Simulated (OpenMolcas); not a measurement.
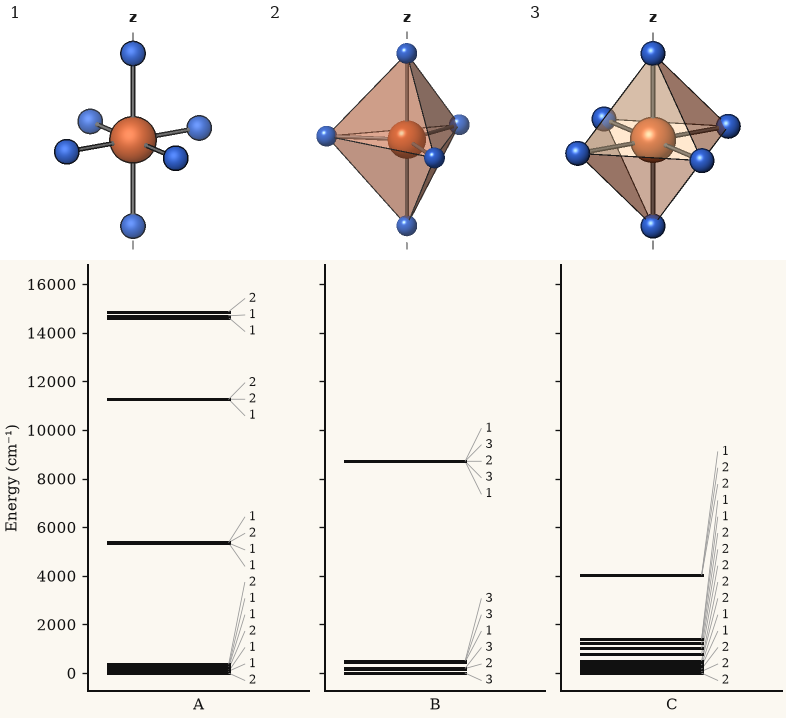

Fe²⁺ (3d⁶) among point charges in three arrangements (top) and its lowest levels in each (bottom, numbers are degeneracies). Computed with OpenMolcas: state-averaged CASSCF, active space 6 electrons in the shell 3d, basis ANO-RCC-VDZP, DKH2 scalar Hamiltonian, spin-orbit coupling by RASSI with atomic mean-field integrals.

(1) 6 point charges of −2.2 e at 1.65 Å, arranged as: tetragonal octahedron (D4h), axial distortion 1.14
(2) 5 point charges of −2 e at 2.12 Å, arranged as: trigonal bipyramid (D3h), axial distortion 1.09
(3) 6 point charges of −2.2 e at 1.94 Å, arranged as: octahedron (Oh)

> Match the level schemes to the arrangements.

A is (1). The ground level is E, doubly degenerate, 100 % from states of spin multiplicity 5. Its principal g values are 0.00, 0.00 and 10.00, easy-axis. The next level lies at 78 cm⁻¹ (B₂). B is (3). The ground level is T₂, 3-fold degenerate, 100 % from states of spin multiplicity 5. The next level lies at 189 cm⁻¹ (E). C is (2). The ground level is doubly degenerate, 100 % from states of spin multiplicity 5. Its principal g values are 0.00, 0.00 and 9.84, easy-axis. The next level lies at 70 cm⁻¹ (E).

Caveat: point charges lack covalency, field too small at true ligand charges; small active space favours high spin, ground spin may be wrong.

Run times: 3 timed runs behind this needed 21 to 37 s of wall time each, on one thread of Arm Neoverse V2 (where recorded). Launch command: `OMP_NUM_THREADS=1 MOLCAS_MEM=1689 MOLCAS_PROJECT=a pymolcas a.inp > a.log`. Some hosts were shared, so the times are rough.
